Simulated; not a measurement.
# Electron bands of MoTe₂ by LDA, PBE and r²SCAN

MoTe₂, hexagonal, space group P6₃/mmc (No. 194), a = 3.518 Å and c = 13.974 Å. The same cell and path were run with LDA, PBE and r²SCAN. Each set has its zero at its own valence-band top.

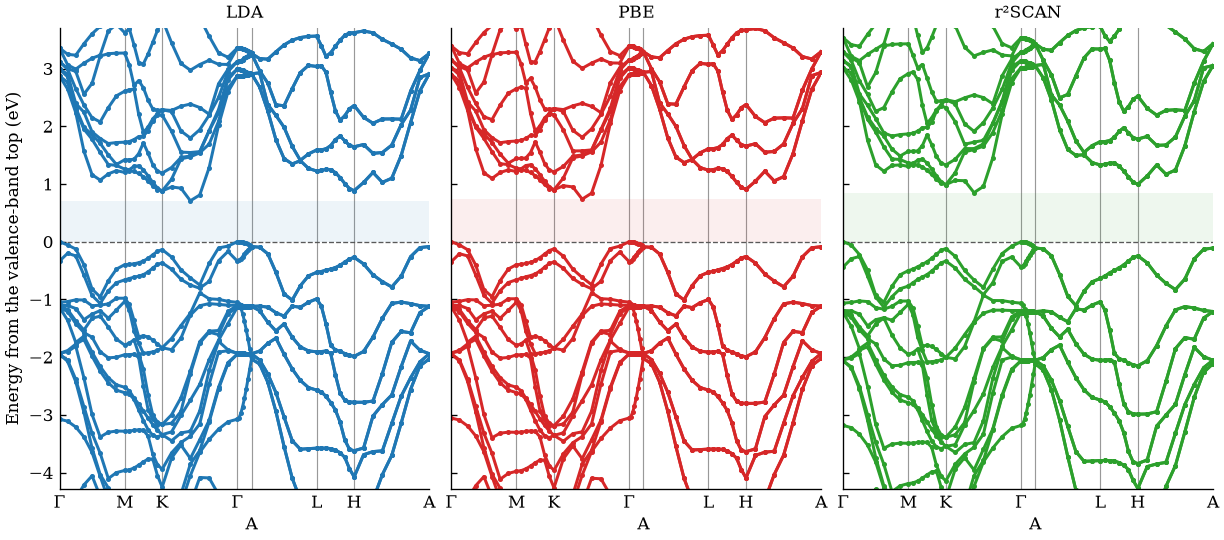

| functional | gap on the path (eV) | smallest vertical gap (eV) | valence top | conduction bottom |
| --- | --- | --- | --- | --- |
| LDA | 0.71 | 1.02 | Γ | between K and Γ (about 38 % of the way from K) |
| PBE | 0.74 | 1.02 | Γ | between K and Γ (about 38 % of the way from K) |
| r²SCAN | 0.85 | 1.11 | Γ | between K and Γ (about 38 % of the way from K) |

r²SCAN gives the widest gap on this path, 0.85 eV, and LDA the narrowest, 0.71 eV: 0.14 eV apart. Both band edges stay at the same points. No spin–orbit coupling is included, which for Te changes the bands noticeably.

Unless a measurement is named, the values are calculated.

What the underlying runs cost (Te2Mo, 6 atoms, k-mesh 9×9×2), all on 4 threads of Arm Neoverse V2, shared host:

| run | level | cutoff | dense mesh | wall time |
| --- | --- | --- | --- | --- |
| relaxation of atoms | LDA | 420 eV | – | 12 s |
| SCF, dense-mesh levels and bands, from a saved state | LDA | 420 eV | 18×18×4 | 14 s |
| SCF | r2SCAN | 500 eV | – | 6.4 s |
| SCF, dense-mesh levels and bands, from a saved state | r2SCAN | 500 eV | 18×18×4 | 24 s |
| SCF | PBE | 420 eV | – | 3.1 s |
| SCF, dense-mesh levels and bands, from a saved state | PBE | 420 eV | 18×18×4 | 14 s |
